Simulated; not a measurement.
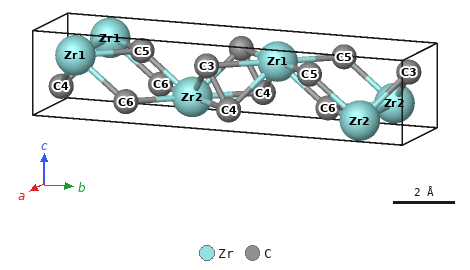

**Figure 1.** The input geometry (ball-and-stick view of the cell 2 times as large as that of the calculation, set on its symmetry axes, seen slightly off an axis; atoms are numbered from 1 in the order of the input).

## Geometry relaxation of ZrC$_{2}$ (part 1 of 2)

ZrC$_{2}$ (Cmcm, 6 atoms in the cell), computed with DFT PBEsol, scalar-relativistic, plane waves, PAW, no spin polarisation.

The structure was made by swapping elements on the sites of another compound; it need not be a known phase. It belongs to a series of runs on one base structure; here: Si -> C on all its sites, cell and atoms relaxed. Figures and captions count atoms from 1; the log counts them from 0 in places.

Output
```
basis.fft_grid_basis auto: the FFT boxes are laid along the combinations [[1, 1, 0], [0, 1, 0], [0, 0, 1]] of the cell's own vectors, 3.099, 6.814 and 2.878 Å long. The dense box has 24×48×20 points. Along the cell's own vectors, as sized, it would have 48×48×20, 2.00 times as many. Of the 8 symmetry operations that the crystal satisfies within crystal.symmetry.tolerance (time reversal apart; of a slab, those that keep its plane) the dense box along the cell's own vectors carries 8, and the one as laid loses 4 of those. basis.fft_grid_basis: typed keeps the cell's own vectors: state it where this run's energies or levels are differenced outside the engine with another run's, or held beside a run that keeps those vectors.
Engine: dft, x86_64-unknown-linux-gnu
Pseudopotentials: kind: paw
Pseudopotential: Zr, paw, valence charge 12, recommended cutoff 420 eV (normal), Zr.paw
Pseudopotential: C, paw, valence charge 4, recommended cutoff 420 eV (normal), C.paw
Functional definition: PBEsol
  exchange = pbesol_x
  correlation = pbesol_c
Crystal: 6 atoms, lattice volume = 59.168 Å³
Basis set: ecut = 420 eV, 1167 PW (Γ), FFT grids on a1+a2, a2, a3, exchange–correlation on 48×96×40 points (8 copies of the dense FFT grid, shifted against one another)
Bands: 26, of which v1, the nominal top of the filled ones, is band 20 counted from 1 (19 counted from 0)
Symmetry: 8 space group operations
Space group: Cmcm (ITA 63), of the structure as read, at distance tolerance 3.9e-5 Å
k-points: 301 of 1728
Non-local potential: Zr, projectors of the file, l = 0: 3, l = 1: 2, l = 2: 2, l = 3: 2
Non-local potential: C, projectors of the file, l = 0: 2, l = 1: 2, l = 2: 1
PAW form: soft (Blöchl's): semilocal exchange-correlation on the pseudo side does not see the compensation charge
PAW frozen core: Zr, regenerated for the run's functional, and the local potential with it (the file was generated under x = pbe(κ = 0.804, μ = 0.2195149727645171), c = pbe(β = 0.06672455060314922))
PAW frozen core: C, regenerated for the run's functional, and the local potential with it (the file was generated under x = pbe(κ = 0.804, μ = 0.2195149727645171), c = pbe(β = 0.06672455060314922))
PAW one-centre angular grid: Zr, 590 points (default); XC on 64 Gauss nodes
PAW one-centre angular grid: C, 110 points (default); XC on 64 Gauss nodes
Initial density: superposition of atomic densities (neutral atoms: chi_scale 0, normalization atom), corrected by the library's trained network
Initial wavefunctions: pseudopotential atomic-orbital guess
Functional: x = pbesol(κ = 0.804, μ = 0.12345679012345678), c = pbesol(β = 0.046)
SCF iter   1: F=—  HF=-9242.419042 eV  |F-HF|=—  |Δ(HF+E_count)|=         —  Δρ=1.57e-2  dr2=2.14e-1  ethr=1.77e-3  ⟨swp⟩=4.3  Hψ=33547  notcnv=0
preconditioner: auto → Kerker (q_TF=auto, 2.556 Å⁻¹)  [metal: Δε(μ)=0.004 eV  Ē_g=16.140 eV  σ=0.100 eV  W_gap=0.02  n_scr=18 (ndim 8)  ℏωp=29.0 eV  f_vac=0.000  D(μ)=1.30/eV (n_scr^D=4)]
SCF iter   2: F=—  HF=-9242.373412 eV  |F-HF|=—  |Δ(HF+E_count)|=   4.56e-2  Δρ=5.60e-3  dr2=2.14e-2  ethr=5.35e-4  ⟨swp⟩=1.4  Hψ=10500  notcnv=0  defer=141
SCF iter   3: F=—  HF=-9242.369009 eV  |F-HF|=—  |Δ(HF+E_count)|=   4.40e-3  Δρ=1.74e-3  dr2=1.19e-3  ethr=5.36e-5  ⟨swp⟩=2.0  Hψ=10574  notcnv=0  defer=141
SCF iter   4: F=—  HF=-9242.368918 eV  |F-HF|=—  |Δ(HF+E_count)|=   9.12e-5  Δρ=2.24e-4  dr2=3.19e-5  ethr=2.98e-6  ⟨swp⟩=2.1  Hψ=11249  notcnv=0  defer=141
SCF iter   5: F=—  HF=-9242.368915 eV  |F-HF|=—  |Δ(HF+E_count)|=   3.12e-6  Δρ=5.44e-5  dr2=3.10e-6  ethr=7.98e-8  ⟨swp⟩=2.7  Hψ=12863  notcnv=0  defer=185
SCF iter   6: F=-9242.368914 eV  HF=-9242.368914 eV  |F-HF|=3.45e-8  |Δ(HF+E_count)|=   4.16e-7  Δρ=9.31e-6  dr2=6.15e-8  ethr=2.50e-10  ⟨swp⟩=7.7  Hψ=35976  notcnv=0
SCF 1 converged in 6 iterations: F = -9242.368914 eV  dr2 = 6.15e-8
  greatest PAW one-centre occupation: 0.996 electrons in one spin orbital (limit 2), on the Zr atom at site 1 (counted from 0), in its partial waves of l = 0
relax step   1: F+E_penalty+E_count = -9242.36891423 eV  Δ(F+E_penalty+E_count) = +0.000e0 eV  max|allowed force component| = 1.161e-1 eV/Å  Δτ_max = 0.0000 Å  P = -0.038 GPa  Ω = 59.168 Å³  (6 SCF iters, dr2 threshold 1.00e-7 eV, accepted)
Crystal: 6 atoms, lattice volume = 59.176 Å³
Basis set: ecut = 420 eV, 1175 PW (Γ), FFT grids on a1+a2, a2, a3, exchange–correlation on 48×96×40 points (8 copies of the dense FFT grid, shifted against one another)
Initial density: handed on by an earlier stage of this run
Initial wavefunctions: those handed on with the density
iter 1 solved again at ethr=2.51e-5 eV; its pass at ethr=3.10e-3 eV (dr2=1.00e-2 eV) is discarded
SCF iter   1: F=—  HF=-9242.372101 eV  |F-HF|=—  |Δ(HF+E_count)|=         —  Δρ=2.13e-3  dr2=9.81e-3  ethr=2.51e-5  ⟨swp⟩=1.5  Hψ=37785  notcnv=0
preconditioner: auto → Kerker (q_TF=auto, 2.556 Å⁻¹)  [metal: Δε(μ)=0.021 eV  Ē_g=16.155 eV  σ=0.100 eV  W_gap=0.12  n_scr=18 (ndim 8)  ℏωp=29.0 eV  f_vac=0.000  D(μ)=1.36/eV (n_scr^D=4)]
SCF iter   2: F=—  HF=-9242.371006 eV  |F-HF|=—  |Δ(HF+E_count)|=   1.10e-3  Δρ=8.38e-4  dr2=1.74e-3  ethr=2.45e-5  ⟨swp⟩=1.4  Hψ=7969  notcnv=0
SCF iter   3: F=—  HF=-9242.370726 eV  |F-HF|=—  |Δ(HF+E_count)|=   2.79e-4  Δρ=3.07e-4  dr2=1.60e-4  ethr=4.34e-6  ⟨swp⟩=1.9  Hψ=8274  notcnv=0
SCF iter   4: F=—  HF=-9242.370683 eV  |F-HF|=—  |Δ(HF+E_count)|=   4.38e-5  Δρ=7.34e-5  dr2=5.13e-6  ethr=3.99e-7  ⟨swp⟩=2.2  Hψ=9807  notcnv=0
SCF iter   5: F=-9242.370681 eV  HF=-9242.370681 eV  |F-HF|=3.41e-7  |Δ(HF+E_count)|=   1.15e-6  Δρ=2.45e-5  dr2=5.74e-7  ethr=1.50e-9  ⟨swp⟩=6.7  Hψ=34830  notcnv=0
SCF 2 converged in 5 iterations: F = -9242.370681 eV  dr2 = 5.74e-7
relax step   2: F+E_penalty+E_count = -9242.37068111 eV  Δ(F+E_penalty+E_count) = -1.767e-3 eV  max|allowed force component| = 5.911e-2 eV/Å  Δτ_max = 0.0043 Å  P = -0.271 GPa  Ω = 59.176 Å³  energy of the carried Pulay correction = -1.842e-5 eV  (5 SCF iters, dr2 threshold 6.00e-7 eV, accepted)
Crystal: 6 atoms, lattice volume = 59.136 Å³
iter 1 solved again at ethr=3.75e-7 eV; its pass at ethr=3.10e-3 eV (dr2=1.50e-4 eV) is discarded
SCF iter   1: F=—  HF=-9242.371216 eV  |F-HF|=—  |Δ(HF+E_count)|=         —  Δρ=4.24e-4  dr2=1.55e-4  ethr=3.75e-7  ⟨swp⟩=2.1  Hψ=41937  notcnv=0
preconditioner: auto → Kerker (q_TF=auto, 2.556 Å⁻¹)  [metal: Δε(μ)=0.006 eV  Ē_g=16.158 eV  σ=0.100 eV  W_gap=0.04  n_scr=18 (ndim 8)  ℏωp=29.0 eV  f_vac=0.000  D(μ)=1.34/eV (n_scr^D=4)]
SCF iter   2: F=—  HF=-9242.371183 eV  |F-HF|=—  |Δ(HF+E_count)|=   3.24e-5  Δρ=2.17e-4  dr2=3.45e-5  ethr=3.75e-7  ⟨swp⟩=1.8  Hψ=8177  notcnv=0
SCF iter   3: F=—  HF=-9242.371172 eV  |F-HF|=—  |Δ(HF+E_count)|=   1.15e-5  Δρ=5.64e-5  dr2=3.27e-6  ethr=8.61e-8  ⟨swp⟩=2.8  Hψ=12473  notcnv=0
SCF iter   4: F=-9242.371171 eV  HF=-9242.371171 eV  |F-HF|=1.74e-8  |Δ(HF+E_count)|=   9.99e-7  Δρ=1.29e-5  dr2=6.19e-8  ethr=1.50e-9  ⟨swp⟩=6.0  Hψ=33266  notcnv=0
SCF 3 converged in 4 iterations: F = -9242.371171 eV  dr2 = 6.19e-8
relax step   3: F+E_penalty+E_count = -9242.37117072 eV  Δ(F+E_penalty+E_count) = -4.896e-4 eV  max|allowed force component| = 1.945e-2 eV/Å  Δτ_max = 0.0014 Å  P = -0.124 GPa  Ω = 59.136 Å³  energy of the carried Pulay correction = +7.633e-5 eV  (4 SCF iters, dr2 threshold 6.00e-7 eV, accepted)
Crystal: 6 atoms, lattice volume = 59.121 Å³
iter 1 solved again at ethr=2.05e-8 eV; its pass at ethr=3.10e-3 eV (dr2=8.19e-6 eV) is discarded
SCF iter   1: F=—  HF=-9242.371264 eV  |F-HF|=—  |Δ(HF+E_count)|=         —  Δρ=1.17e-4  dr2=9.01e-6  ethr=2.05e-8  ⟨swp⟩=2.6  Hψ=42243  notcnv=0
preconditioner: auto → Kerker (q_TF=auto, 2.556 Å⁻¹)  [metal: Δε(μ)=0.006 eV  Ē_g=16.159 eV  σ=0.100 eV  W_gap=0.03  n_scr=18 (ndim 8)  ℏωp=29.0 eV  f_vac=0.000  D(μ)=1.35/eV (n_scr^D=4)]
SCF iter   2: F=—  HF=-9242.371258 eV  |F-HF|=—  |Δ(HF+E_count)|=   6.27e-6  Δρ=6.26e-5  dr2=2.62e-6  ethr=2.05e-8  ⟨swp⟩=1.4  Hψ=8291  notcnv=0
SCF iter   3: F=—  HF=-9242.371257 eV  |F-HF|=—  |Δ(HF+E_count)|=   7.40e-7  Δρ=1.30e-5  dr2=2.12e-7  ethr=6.55e-9  ⟨swp⟩=2.5  Hψ=12520  notcnv=0
SCF iter   4: F=-9242.371257 eV  HF=-9242.371257 eV  |F-HF|=1.03e-8  |Δ(HF+E_count)|=   5.91e-8  Δρ=4.16e-6  dr2=1.62e-8  ethr=4.07e-10  ⟨swp⟩=4.1  Hψ=24379  notcnv=0
SCF 4 converged in 4 iterations: F = -9242.371257 eV  dr2 = 1.62e-8
relax step   4: F+E_penalty+E_count = -9242.37125724 eV  Δ(F+E_penalty+E_count) = -8.652e-5 eV  max|allowed force component| = 1.452e-2 eV/Å  Δτ_max = 0.0005 Å  P = -0.025 GPa  Ω = 59.121 Å³  energy of the carried Pulay correction = +1.113e-4 eV  (4 SCF iters, dr2 threshold 1.63e-7 eV, accepted)
Crystal: 6 atoms, lattice volume = 59.118 Å³
iter 1 solved again at ethr=3.83e-9 eV; its pass at ethr=3.10e-3 eV (dr2=1.53e-6 eV) is discarded
SCF iter   1: F=—  HF=-9242.371277 eV  |F-HF|=—  |Δ(HF+E_count)|=         —  Δρ=3.92e-5  dr2=1.59e-6  ethr=3.83e-9  ⟨swp⟩=2.4  Hψ=39874  notcnv=0
preconditioner: auto → Kerker (q_TF=auto, 2.556 Å⁻¹)  [metal: Δε(μ)=0.006 eV  Ē_g=16.159 eV  σ=0.100 eV  W_gap=0.04  n_scr=18 (ndim 8)  ℏωp=29.0 eV  f_vac=0.000  D(μ)=1.35/eV (n_scr^D=4)]
SCF iter   2: F=—  HF=-9242.371272 eV  |F-HF|=—  |Δ(HF+E_count)|=   5.00e-6  Δρ=1.84e-5  dr2=2.90e-7  ethr=3.83e-9  ⟨swp⟩=1.3  Hψ=7983  notcnv=0
SCF iter   3: F=—  HF=-9242.371272 eV  |F-HF|=—  |Δ(HF+E_count)|=   6.81e-8  Δρ=4.23e-6  dr2=1.79e-8  ethr=7.25e-10  ⟨swp⟩=2.3  Hψ=10283  notcnv=0
SCF iter   4: F=-9242.371272 eV  HF=-9242.371272 eV  |F-HF|=5.11e-10  |Δ(HF+E_count)|=   4.31e-9  Δρ=9.74e-7  dr2=8.37e-10  ethr=3.29e-11  ⟨swp⟩=4.0  Hψ=24021  notcnv=0
SCF 5 converged in 4 iterations: F = -9242.371272 eV  dr2 = 8.37e-10
relax step   5: F+E_penalty+E_count = -9242.37127186 eV  Δ(F+E_penalty+E_count) = -1.462e-5 eV  max|allowed force component| = 9.638e-3 eV/Å  Δτ_max = 0.0002 Å  P = -0.015 GPa  Ω = 59.118 Å³  energy of the carried Pulay correction = +1.184e-4 eV  (4 SCF iters, dr2 threshold 1.32e-8 eV, accepted)
Initial wavefunctions: pseudopotential atomic-orbital guess (no wavefunctions were taken with the density)
iter 1 solved again at ethr=3.99e-8 eV; its pass at ethr=3.10e-3 eV (dr2=1.60e-5 eV) is discarded
SCF iter   1: F=—  HF=-9242.371256 eV  |F-HF|=—  |Δ(HF+E_count)|=         —  Δρ=1.59e-5  dr2=1.51e-8  ethr=3.99e-8  ⟨swp⟩=3.1  Hψ=56108  notcnv=0
SCF iter   2: F=—  HF=-9242.371251 eV  |F-HF|=—  |Δ(HF+E_count)|=   4.79e-6  Δρ=8.48e-6  dr2=4.79e-9  ethr=3.79e-11  ⟨swp⟩=2.4  Hψ=12595  notcnv=0
SCF iter   3: F=-9242.371251 eV  HF=-9242.371251 eV  |F-HF|=1.35e-10  |Δ(HF+E_count)|=   1.39e-8  Δρ=3.17e-7  dr2=1.68e-10  ethr=1.00e-12  ⟨swp⟩=4.0  Hψ=35315  notcnv=0
SCF 6 converged in 3 iterations: F = -9242.371251 eV  dr2 = 1.68e-10
relax step   6: F+E_penalty+E_count = -9242.37125140 eV  Δ(F+E_penalty+E_count) = +2.046e-5 eV  max|allowed force component| = 9.624e-3 eV/Å  Δτ_max = 0.0000 Å  P = -0.017 GPa  Ω = 59.118 Å³  stress off target by 8.88e-2 GPa  SCF on the basis re-selected at this cell (its energy is not comparable with the rows above)  (3 SCF iters)
```

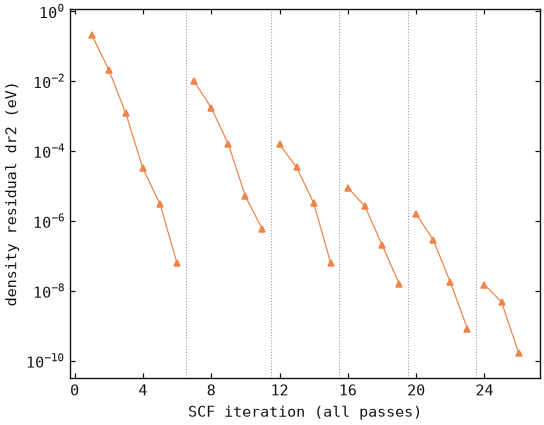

**Figure 2.** Convergence of the self-consistent field: density residual dr2 against the SCF iteration. The dotted lines part the SCF passes of the relaxation: geometry steps, rejected trials and re-solves on a re-selected basis. The 6 passes take 3 to 6 iterations each, 26 in all.

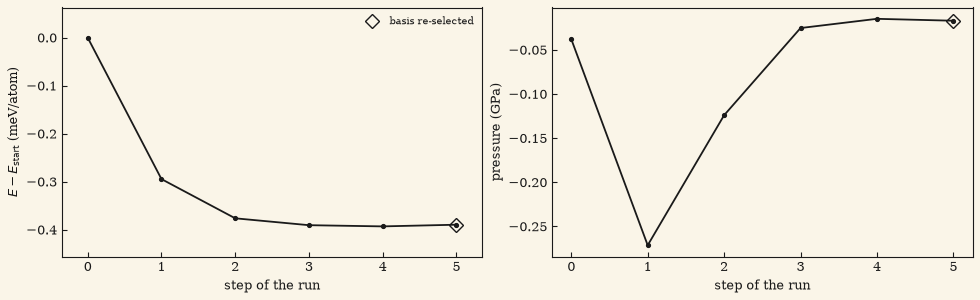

**Figure 3.** Progress of the relaxation, step by step (the first geometry is step 0 here and step 1 in the log). After 4 geometry steps the energy has fallen by 0.4 meV per atom. The largest force component goes from 0.12 to 0.0096 eV/Å. The pressure goes from −0.04 to −0.02 GPa. The largest moves relative to the cell, 0.004 Å, are those of Zr1, Zr2, C5 and C6. By element the largest moves are Zr 0.004 Å, C 0.004 Å. Cell: a 3.099 → 3.097 Å (−0.1 %), b 13.270 → 13.310 Å (+0.3 %), c 2.878 → 2.869 Å (−0.3 %). Volume −0.1 %. Distances before and after: Zr1–C5 2.350 → 2.359 Å, Zr1–Zr1 2.878 → 2.869 Å. The space group stays Cmcm (No. 63). A last SCF at the same geometry on a re-selected plane-wave basis shifts the energy by +0.0 meV per atom. (Atoms are counted from 1 in the order of the input.)

The PBEsol cell relaxation behind this (6 atoms in its input) took 78 s on one thread of Intel Xeon 6975P-C (Granite Rapids), with a peak memory of 0.7 GiB. Command: `dft run input.yaml --threads 1 --pin off --max-ram 2560MiB --backend cpu --events-out ev --progress --plain --runs-dir out`. The host was shared with other jobs. The program was a development build.
